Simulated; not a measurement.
## How LiF (Griceite, Fm-3m) expands on warming

Wanted: α(T), C_P(T) and B(T) of LiF (Griceite) in the quasi-harmonic approximation.

What experiment has found for this phase:
- volume expansion coefficient 99.6 1e-6/K and heat capacity C_P per formula unit 42 J/mol/K near room temperature (given in “High-Throughput Prediction of Finite-Temperature Properties using the Quasi-Harmonic Approximation”, 2016, arXiv:1603.06924)
- volume expansion coefficient 106.5 1e-6/K near room temperature (given in “Descriptors for thermal expansion in solids”, 2017, arXiv:1701.03966)

Calculated with an electronic-structure code; DFT LDA, scalar-relativistic, plane waves, PAW.

## Step 1: Set-up

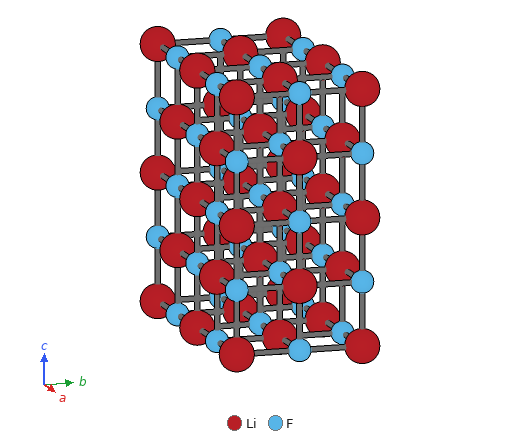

Start, viewed slightly off an axis; lithium red, fluorine blue. 2×1×2 cells are drawn. This picture shows the conventional cell, with its axes. Some periodic images of atoms are drawn too.

## Step 2: A first coarse run

Before spending time, one coarse run tells the gap and the pressure of the starting cell.

input.yaml

```yaml
crystal:
  lattice:
    - [0.0, 2.014, 2.014]
    - [2.014, 0.0, 2.014]
    - [2.014, 2.014, 0.0]
  atoms:
    - { symbol: Li, position: [0.0, 0.0, 0.0] }
    - { symbol: F, position: [0.5, 0.5, 0.5] }
kpoints:
  mp_grid: { grid: [8, 8, 8] }
hamiltonian:
  xc: lda
scf:
  occupations: { method: gaussian, width: 0.1 }
output:
  forces: true
  stress: true
  eigenvalues: true
```

Started as:

```bash
> dft run input.yaml --threads 4 --pin off --max-ram 16384MiB --backend cpu --events-out ev --progress --plain --runs-dir out
```

Numbers of over 12 decimals in the logs are rounded to 6 here.

The program printed:

```text
Engine: dft, aarch64-unknown-linux-gnu
Pseudopotentials: kind: paw
Pseudopotential: Li, paw, valence charge 3, recommended cutoff 420 eV (normal), Li.paw
Pseudopotential: F, paw, valence charge 7, recommended cutoff 420 eV (normal), F.paw
Functional definition: SPW92
  exchange = slater_x
  correlation = pw_c
Crystal: 2 atoms, lattice volume = 16.338 Å³
Basis set: ecut = 420 eV, 331 PW (Γ)
Bands: 9, of which v1, the nominal top of the filled ones, is band 5 counted from 1 (4 counted from 0)
Symmetry: 48 space group operations
Space group: Fm-3m (ITA 225), of the structure as read, at distance tolerance 2.5e-5 Å
k-points: 29 of 512
Non-local potential: Li, projectors of the file, l = 0: 3, l = 1: 2, l = 2: 1
Non-local potential: F, projectors of the file, l = 0: 2, l = 1: 2, l = 2: 1
PAW form: soft (Blöchl's): semilocal exchange-correlation on the pseudo side does not see the compensation charge
PAW frozen core: F, regenerated for the run's functional, and the local potential with it (the file was generated under x = pbe(κ = 0.804, μ = 0.219515), c = pbe(β = 0.066725))
PAW one-centre angular grid: Li, 110 points (default); XC on 64 Gauss nodes
PAW one-centre angular grid: F, 110 points (default); XC on 64 Gauss nodes
Initial density: superposition of atomic densities (neutral atoms: chi_scale 0, normalization atom), corrected by the library's trained network
Initial wavefunctions: pseudopotential atomic-orbital guess
Functional: x = slater, c = lda
SCF iter   1: F=—  HF=-998.687054 eV  |F-HF|=—  |Δ(HF+E_count)|=         —  Δρ=2.12e-2  dr2=5.02e-2  ethr=1.77e-3  ⟨swp⟩=4.2  Hψ=1570  notcnv=0
preconditioner: auto → none  [insulator: Δε(μ)=8.616 eV  Ē_g=21.999 eV  σ=0.100 eV  W_gap=1.00  n_scr=0 (ndim 8)  ℏωp=26.0 eV  f_vac=0.000  D(μ)=0.00/eV (n_scr^D=0)  ε∞_Penn≈2.4]
SCF iter   2: F=—  HF=-998.669367 eV  |F-HF|=—  |Δ(HF+E_count)|=   1.77e-2  Δρ=9.94e-3  dr2=6.49e-3  ethr=5.02e-4  ⟨swp⟩=2.9  Hψ=722  notcnv=0
SCF iter   3: F=—  HF=-998.666538 eV  |F-HF|=—  |Δ(HF+E_count)|=   2.83e-3  Δρ=2.03e-3  dr2=3.57e-4  ethr=6.49e-5  ⟨swp⟩=2.6  Hψ=444  notcnv=0
SCF iter   4: F=—  HF=-998.666162 eV  |F-HF|=—  |Δ(HF+E_count)|=   3.76e-4  Δρ=3.35e-4  dr2=6.78e-6  ethr=3.57e-6  ⟨swp⟩=2.0  Hψ=290  notcnv=0
SCF iter   5: F=—  HF=-998.666156 eV  |F-HF|=—  |Δ(HF+E_count)|=   6.02e-6  Δρ=3.85e-5  dr2=2.04e-7  ethr=6.78e-8  ⟨swp⟩=2.0  Hψ=290  notcnv=0
SCF iter   6: F=-998.666156 eV  HF=-998.666156 eV  |F-HF|=9.90e-11  |Δ(HF+E_count)|=   8.35e-8  Δρ=1.21e-6  dr2=1.62e-10  ethr=1.00e-9  ⟨swp⟩=4.6  Hψ=1060  notcnv=0
SCF 1 converged in 6 iterations: F = -998.666156 eV  dr2 = 1.62e-10
  greatest PAW one-centre occupation: 1.000 electrons in one spin orbital (limit 2), on the Li atom at site 0 (counted from 0), in its partial waves of l = 0
SCF converged after 6 iterations
Free energy (F): -998.666156 eV
Harris-Foulkes:  -998.666156 eV  (|F-HF|=9.90e-11)
Internal energy: -998.666156 eV  (E = F + TS)
E sigma→0 (E₀):  -998.666156 eV
Fermi energy:    5.003062 eV
--- Per-component energies (eV) ---
  E_band       = -118.868547
  E_kinetic    = 228.528484
  E_local      = -639.063630  (includes V_loc(G=0)·N_el)
  E_nonlocal   = 42.865132
  E_hartree    = 221.794478
  E_xc         = -89.573001
  E_vxc        = -116.072505  (∫ρ·V_xc dr)
  E_paw        = -206.203359  (= ΣΔE_a)
  E_vpaw       = -78.717438  (= ΣTr[D̂ρ^β])
  E_aug_tail   = 0.002175  (compensation charges beyond the density's cutoff)
  E_ewald      = -557.129686
  E_core_change = 0.113252  (= ΣΔE_core)
  E_smearing   = -0.000000  (= −TS)
  E_closure    = -0.000000  (closes the sum)
  Σ components = -998.666156   (vs F -998.666156, Δ=0.00e0)
--- Forces (eV/Å), atoms counted from 1 ---
  atom   1  Li    -0.00000000    -0.00000000     0.00000000
  atom   2  F      0.00000000    -0.00000000     0.00000000
  max |Σ_I F_I| component: 3.12e-29 eV/Å
--- Stress (GPa, compression-positive) ---
       -6.461982       0.000000       0.000000
        0.000000      -6.461982       0.000000
        0.000000       0.000000      -6.461982
  P = ⅓ Tr σ = -6.4620 GPa (-64.620 kbar)
--- Band table (eV; the first three rows and the last of 29) ---
  k-point 0: bands = ["-39.1193", "-18.9991", "0.5808", "0.5808", "0.5808", "9.4241", "24.0334", "24.0334", "24.0334"]
  k-point 1: bands = ["-39.1092", "-18.9382", "0.1365", "0.5457", "0.5457", "9.8524", "20.7341", "22.4428", "22.4428"]
  k-point 2: bands = ["-39.0848", "-18.7858", "-0.8176", "0.4628", "0.4628", "10.6335", "18.1151", "20.6683", "20.6683"]
  k-point 28: bands = ["-39.0316", "-18.3001", "-1.5658", "-1.5658", "-0.2281", "15.2329", "15.2329", "17.6006", "19.5056"]
```

Run time: 0.68 s. Hardware: 4 threads of Arm Neoverse V2, shared host; peak memory 0.23 GiB; 0.93 s of CPU time.

The column dr2 measures how far the density is from self-consistency, as an energy; F and HF (Harris–Foulkes) agree once it is small.

Numbers from this step:

```
pressure          : -6.462 GPa
gap on the k-mesh : 8.843 eV
volume per atom   : 8.169 Å³
```

The start is under -6.5 GPa at this level and looks like an insulator or semiconductor on this mesh.

## Step 3: Finding the static equilibrium

The vibrations must be taken about the equilibrium of this functional, not about the starting cell, so the structure is relaxed.

input.yaml, the sections that differ from step 2:

```yaml
kpoints:
  mp_grid: { grid: [10, 10, 10] }
scf:
  occupations: { method: gaussian, width: 0.02 }
output:
  forces: true
  stress: true
  eigenvalues: true
  write_density: true
  write_potential: true
  elf: true
  volumetric_format: npy
relax:
  adjacent_minimum: "off"
  f_tol: 0.005
  max_steps: 80
  cell: { stress_tol: 0.05 }
# crystal, hamiltonian: as in step 2
```

The program printed:

```text
[...]
Crystal: 2 atoms, lattice volume = 16.338 Å³
Basis set: ecut = 420 eV, 331 PW (Γ)
Bands: 9, of which v1, the nominal top of the filled ones, is band 5 counted from 1 (4 counted from 0)
Symmetry: 48 space group operations
[...]
k-points: 47 of 1000
[...]
SCF iter   1: F=—  HF=-998.687102 eV  |F-HF|=—  |Δ(HF+E_count)|=         —  Δρ=2.16e-2  dr2=5.21e-2  ethr=1.77e-3  ⟨swp⟩=4.9  Hψ=2637  notcnv=0
[...]
SCF iter   6: F=-998.666306 eV  HF=-998.666306 eV  |F-HF|=1.74e-11  |Δ(HF+E_count)|=   2.55e-8  Δρ=8.05e-7  dr2=5.14e-11  ethr=4.96e-10  ⟨swp⟩=4.0  Hψ=1854  notcnv=0
SCF 1 converged in 6 iterations: F = -998.666306 eV  dr2 = 5.14e-11
[...]
relax step   1: F+E_penalty+E_count = -998.66630617 eV  Δ(F+E_penalty+E_count) = +0.000e0 eV  max|allowed force component| = 6.981e-29 eV/Å  Δτ_max = 0.0000 Å  P = -6.459 GPa  Ω = 16.338 Å³  (6 SCF iters, dr2 threshold 1.00e-7 eV, accepted)
Crystal: 2 atoms, lattice volume = 15.894 Å³
[...]
iter 1 solved again at ethr=1.56e-6 eV; its pass at ethr=3.10e-3 eV (dr2=1.56e-4 eV) is discarded
[...]
SCF iter   4: F=-998.684323 eV  HF=-998.684323 eV  |F-HF|=1.73e-9  |Δ(HF+E_count)|=   1.16e-6  Δρ=2.48e-5  dr2=2.81e-8  ethr=2.00e-9  ⟨swp⟩=5.0  Hψ=2071  notcnv=0
SCF 2 converged in 4 iterations: F = -998.684323 eV  dr2 = 2.81e-8
relax step   2: F+E_penalty+E_count = -998.68432260 eV  Δ(F+E_penalty+E_count) = -1.802e-2 eV  max|allowed force component| = 3.044e-29 eV/Å  Δτ_max = 0.0000 Å  P = -4.461 GPa  Ω = 15.894 Å³  energy of the carried Pulay correction = +2.832e-3 eV  (4 SCF iters, dr2 threshold 2.00e-7 eV, accepted)
Crystal: 2 atoms, lattice volume = 14.985 Å³
Basis set: ecut = 420 eV, 283 PW (Γ)
[...]
SCF iter   5: F=-998.702399 eV  HF=-998.702399 eV  |F-HF|=1.77e-10  |Δ(HF+E_count)|=   1.72e-8  Δρ=2.86e-6  dr2=6.00e-10  ethr=1.25e-9  ⟨swp⟩=6.9  Hψ=2482  notcnv=0
SCF 3 converged in 5 iterations: F = -998.702399 eV  dr2 = 6.00e-10
relax step   3: F+E_penalty+E_count = -998.70239895 eV  Δ(F+E_penalty+E_count) = -1.808e-2 eV  max|allowed force component| = 5.088e-29 eV/Å  Δτ_max = 0.0000 Å  P = +0.428 GPa  Ω = 14.985 Å³  energy of the carried Pulay correction = +8.881e-3 eV  (5 SCF iters, dr2 threshold 2.00e-7 eV, accepted)
[...]
relax step   4: F+E_penalty+E_count = -998.70197816 eV  Δ(F+E_penalty+E_count) = +4.208e-4 eV  max|allowed force component| = 9.516e-30 eV/Å  Δτ_max = 0.0000 Å  P = -0.027 GPa  Ω = 15.060 Å³  energy of the carried Pulay correction = +8.366e-3 eV  (4 SCF iters, dr2 threshold 2.00e-7 eV, accepted)
[...]
relax step   5: F+E_penalty+E_count = -998.69670965 eV  Δ(F+E_penalty+E_count) = +5.269e-3 eV  max|allowed force component| = 1.163e-29 eV/Å  Δτ_max = 0.0000 Å  P = -0.738 GPa  Ω = 15.060 Å³  stress off target by 7.38e-1 GPa  SCF on the basis re-selected at this cell (its energy is not comparable with the rows above)  (5 SCF iters)
[...]
relax step   6: F+E_penalty+E_count = -998.69778469 eV  Δ(F+E_penalty+E_count) = -1.075e-3 eV  max|allowed force component| = 1.017e-29 eV/Å  Δτ_max = 0.0000 Å  P = -0.002 GPa  Ω = 14.941 Å³  energy of the carried Pulay correction = +7.987e-4 eV  (4 SCF iters, dr2 threshold 2.00e-7 eV, accepted)
[...]
relax step   7: F+E_penalty+E_count = -998.69701447 eV  Δ(F+E_penalty+E_count) = +7.702e-4 eV  max|allowed force component| = 1.221e-29 eV/Å  Δτ_max = 0.0000 Å  P = -0.061 GPa  Ω = 14.941 Å³  stress off target by 6.15e-2 GPa  SCF on the basis re-selected at this cell (its energy is not comparable with the rows above)  (5 SCF iters)
[...]
relax step   8: F+E_penalty+E_count = -998.69708216 eV  Δ(F+E_penalty+E_count) = -6.769e-5 eV  max|allowed force component| = 7.404e-30 eV/Å  Δτ_max = 0.0000 Å  P = -0.003 GPa  Ω = 14.932 Å³  energy of the carried Pulay correction = +6.575e-5 eV  (3 SCF iters, dr2 threshold 9.45e-9 eV, accepted)
[...]
SCF iter   4: F=-998.696913 eV  HF=-998.696913 eV  |F-HF|=1.14e-13  |Δ(HF+E_count)|=  2.01e-10  Δρ=2.47e-7  dr2=2.28e-12  ethr=1.00e-12  ⟨swp⟩=3.1  Hψ=1674  notcnv=0
SCF 9 converged in 4 iterations: F = -998.696913 eV  dr2 = 2.28e-12
relax step   9: F+E_penalty+E_count = -998.69691309 eV  Δ(F+E_penalty+E_count) = +1.691e-4 eV  max|allowed force component| = 1.110e-29 eV/Å  Δτ_max = 0.0000 Å  P = -0.006 GPa  Ω = 14.932 Å³  stress off target by 6.38e-3 GPa  SCF on the basis re-selected at this cell (its energy is not comparable with the rows above)  (4 SCF iters)
[...]
SCF converged after 4 iterations
Free energy (F): -998.696913 eV
[...]
Internal energy: -998.696913 eV  (E = F + TS)
E sigma→0 (E₀):  -998.696913 eV
Fermi energy:    6.199141 eV
[...]
--- Stress (GPa, compression-positive) ---
       -0.006379      -0.000000       0.000000
       -0.000000      -0.006379       0.000000
       -0.000000      -0.000000      -0.006379
  P = ⅓ Tr σ = -0.0064 GPa (-0.064 kbar)
--- Band table (eV; the first three rows and the last of 47) ---
[...]
--- Relaxed structure (6 steps of the walk, 6 accepted, 3 SCFs on fresh bases) ---
  F+E_penalty+E_count = -998.69691309 eV   max|allowed force component| = 1.110e-29 eV/Å   (the final SCF, on the basis selected at the relaxed cell)
  cell:  # Å, volume = 14.9316 Å³
    - [0, 1.954454, 1.954454]
    - [1.954454, 0, 1.954454]
    - [1.954454, 1.954454, 0]
  atoms:
    - { symbol: Li, position: [0, 0, 0] }
    - { symbol: F, position: [0.5, 0.5, 0.5] }
```

Run time: 1.7 s. Hardware: 4 threads; peak memory 0.27 GiB; 5 s of CPU time.

Step by step:

```tsv
step	energy less that of the first step (eV)	largest force component (eV/Å)	pressure (GPa)	volume (Å³)
1	0.0000	0.0000	-6.46	16.34
2	-0.0180	0.0000	-4.46	15.89
3	-0.0361	0.0000	0.43	14.99
4	-0.0357	0.0000	-0.03	15.06
5*	-0.0304	0.0000	-0.74	15.06
6	-0.0315	0.0000	0.00	14.94
7*	-0.0307	0.0000	-0.06	14.94
8	-0.0308	0.0000	0.00	14.93
9*	-0.0306	0.0000	-0.01	14.93
```

Relaxation steps marked * repeat the geometry before them on a plane-wave basis chosen anew for their cell, so energy and pressure can jump there.

The run keeps the 48 symmetry operations that it works with, so distortions that break them were not tested.

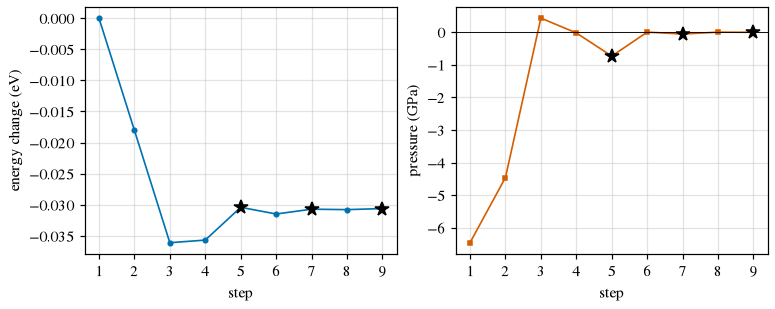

Energy and pressure along the relaxation. Stars mark steps on a basis chosen anew.

```tsv
conventional cell, symmetrised	before	after	change
a (Å)	4.028	3.909	-3.0 %
b (Å)	4.028	3.909	-3.0 %
c (Å)	4.028	3.909	-3.0 %
volume (Å³/atom)	8.17	7.47	-8.6 %
```

Final coordinates:

```xyz
2
Lattice="0.0000 1.9545 1.9545 1.9545 0.0000 1.9545 1.9545 1.9545 0.0000" Properties=species:S:1:pos:R:3 pbc="T T T"
Li    0.0000    0.0000    0.0000
F     1.9545    1.9545    1.9545
```

This step gave:

| Property | Result |
| --- | --- |
| pressure | -0.006379 GPa |
| gap on the k-mesh | 9.697 eV |
| volume per atom | 7.466 Å³ |

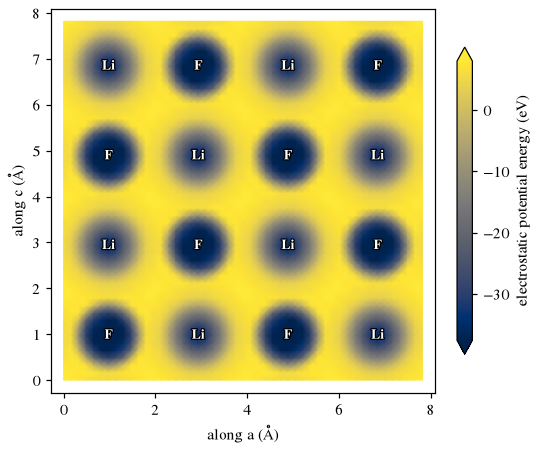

Electrostatic potential energy in the ac plane of the conventional cell at fractional y = 0.000, with atoms of Li and F within 0.2 Å of it. With pseudopotentials it is smooth inside the atoms' cores, unlike the true potential. The map starts off the cell's origin, so that atoms lie inside it.

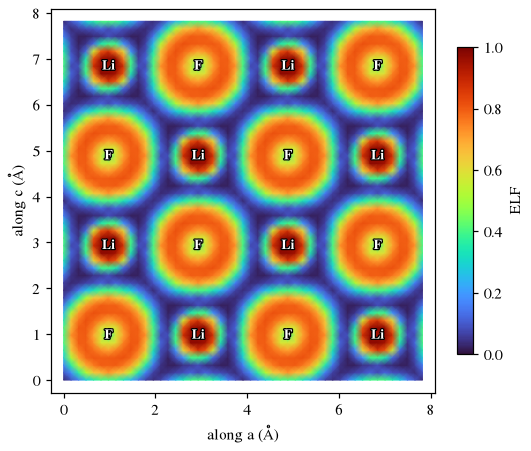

ELF in the ac plane of the conventional cell at fractional y = 0.000, with atoms of Li and F within 0.2 Å of it. It is the smooth field of the valence electrons, not physical close to the nuclei. The map starts off the cell's origin, so that atoms lie inside it.

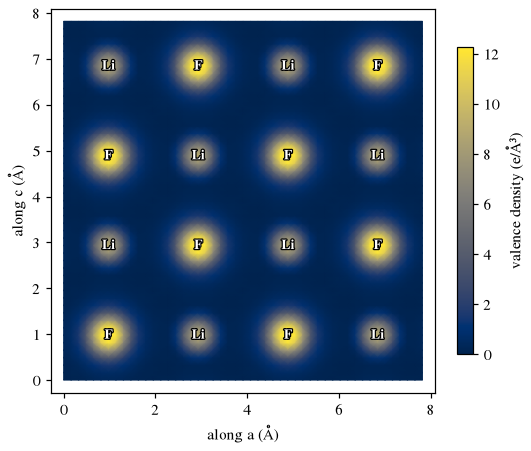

Valence density in the ac plane of the conventional cell at fractional y = 0.000, with atoms of Li and F within 0.2 Å of it. It is the smooth field of the valence electrons, not physical close to the nuclei. The map starts off the cell's origin, so that atoms lie inside it.

The relaxation ends with a pressure of -0.01 GPa.

## Step 4: A second relaxation

The relaxation is run once more from where the first one ended, as the script does after a large change of volume or of the gap, with mesh and occupations reviewed.

Changes to input.yaml since step 3:

```diff
@@ -2,5 +2,5 @@
   lattice:
-    - [0.0, 2.014, 2.014]
-    - [2.014, 0.0, 2.014]
-    - [2.014, 2.014, 0.0]
+    - [0.0, 1.9544544205, 1.9544544205]
+    - [1.9544544205, 0.0, 1.9544544205]
+    - [1.9544544205, 1.9544544205, 0.0]
   atoms:
```

The program printed:

```text
[...]
Crystal: 2 atoms, lattice volume = 14.932 Å³
Basis set: ecut = 420 eV, 283 PW (Γ)
Bands: 9, of which v1, the nominal top of the filled ones, is band 5 counted from 1 (4 counted from 0)
Symmetry: 48 space group operations
[...]
k-points: 47 of 1000
[...]
SCF iter   1: F=—  HF=-998.718425 eV  |F-HF|=—  |Δ(HF+E_count)|=         —  Δρ=2.23e-2  dr2=4.97e-2  ethr=1.77e-3  ⟨swp⟩=5.1  Hψ=2622  notcnv=0
[...]
SCF iter   6: F=-998.696913 eV  HF=-998.696913 eV  |F-HF|=3.78e-10  |Δ(HF+E_count)|=   1.54e-7  Δρ=2.32e-6  dr2=4.83e-10  ethr=1.00e-9  ⟨swp⟩=7.6  Hψ=2469  notcnv=0
SCF 1 converged in 6 iterations: F = -998.696913 eV  dr2 = 4.83e-10
[...]
relax step   1: F+E_penalty+E_count = -998.69691309 eV  Δ(F+E_penalty+E_count) = +0.000e0 eV  max|allowed force component| = 8.947e-29 eV/Å  Δτ_max = 0.0000 Å  P = -0.006 GPa  Ω = 14.932 Å³  (6 SCF iters, dr2 threshold 1.00e-7 eV, accepted)
[...]
SCF iter   4: F=-998.696913 eV  HF=-998.696913 eV  |F-HF|=1.93e-12  |Δ(HF+E_count)|=  9.55e-12  Δρ=1.56e-7  dr2=2.94e-12  ethr=1.00e-12  ⟨swp⟩=4.6  Hψ=1315  notcnv=0
SCF 2 converged in 4 iterations: F = -998.696913 eV  dr2 = 2.94e-12
relax step   2: F+E_penalty+E_count = -998.69691309 eV  Δ(F+E_penalty+E_count) = -1.153e-10 eV  max|allowed force component| = 7.218e-29 eV/Å  Δτ_max = 0.0000 Å  P = -0.006 GPa  Ω = 14.932 Å³  stress off target by 6.38e-3 GPa  SCF on the basis re-selected at this cell (its energy is not comparable with the rows above)  (4 SCF iters)
basis re-selected at this cell: Δ(F+E_penalty+E_count) = -1.153e-10 eV, ΔP = -0.000 GPa vs the last step (what re-selecting the basis moved, of the pressure what is left beyond the Pulay correction that the steps carried, after the strain that the cell walked since its last selection, with what the two solves' SCF thresholds leave and, on support functions, any second-order correction that the steps lacked; it is no  [...]
SCF converged after 4 iterations
Free energy (F): -998.696913 eV
[...]
Internal energy: -998.696913 eV  (E = F + TS)
E sigma→0 (E₀):  -998.696913 eV
Fermi energy:    6.199140 eV
[...]
--- Stress (GPa, compression-positive) ---
       -0.006385      -0.000000       0.000000
        0.000000      -0.006385      -0.000000
        0.000000       0.000000      -0.006385
  P = ⅓ Tr σ = -0.0064 GPa (-0.064 kbar)
--- Band table (eV; the first three rows and the last of 47) ---
[...]
--- Relaxed structure (1 steps of the walk, 1 accepted, 1 SCFs on fresh bases) ---
[...]
cell:  # Å, volume = 14.9316 Å³
    - [0.0, 1.9544544205, 1.9544544205]
    - [1.9544544205, 0.0, 1.9544544205]
    - [1.9544544205, 1.9544544205, 0.0]
  atoms:
    - { symbol: Li, position: [0.0, 0.0, 0.0] }
    - { symbol: F, position: [0.500000, 0.500000, 0.500000] }
```

Elapsed: 0.45 s, on 4 threads; peak memory 0.26 GiB; 1.2 s of CPU time.

Little changed from the start: no atom moved by 0.005 Å and no cell edge by 0.1 %.

This step gave:

* pressure: -0.006385 GPa

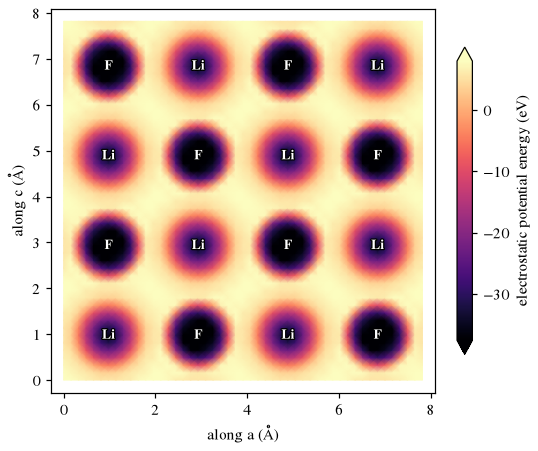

Electrostatic potential energy in the ac plane of the conventional cell at fractional y = 0.000, with atoms of Li and F within 0.2 Å of it. With pseudopotentials it is smooth inside the atoms' cores, unlike the true potential. The map starts off the cell's origin, so that atoms lie inside it.

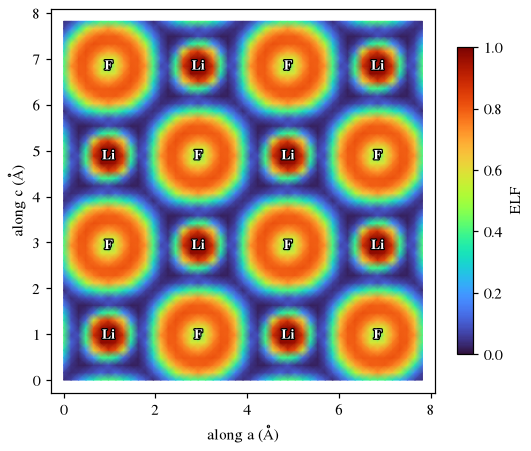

ELF in the ac plane of the conventional cell at fractional y = 0.000, with atoms of Li and F within 0.2 Å of it. It is the smooth field of the valence electrons, not physical close to the nuclei. The map starts off the cell's origin, so that atoms lie inside it.

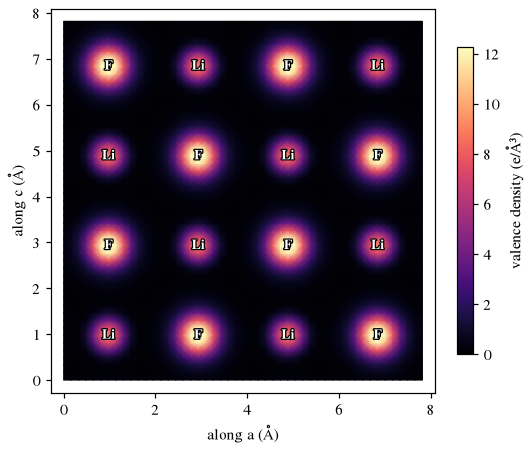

Valence density in the ac plane of the conventional cell at fractional y = 0.000, with atoms of Li and F within 0.2 Å of it. It is the smooth field of the valence electrons, not physical close to the nuclei. The map starts off the cell's origin, so that atoms lie inside it.

[end of part 1 of 3]

[Logs are printed without paths, hosts, clocks, repeated set-up lines and the standing remarks that a program may print on its own settings, such as how far it seeks lower states.]

[Hosts, paths, dates, database ids (printed as entryN), source tags and the programs' standing remarks are cut or masked in the printed files.]

[A step with changed settings may run another functional than the one named; its input shows which.]
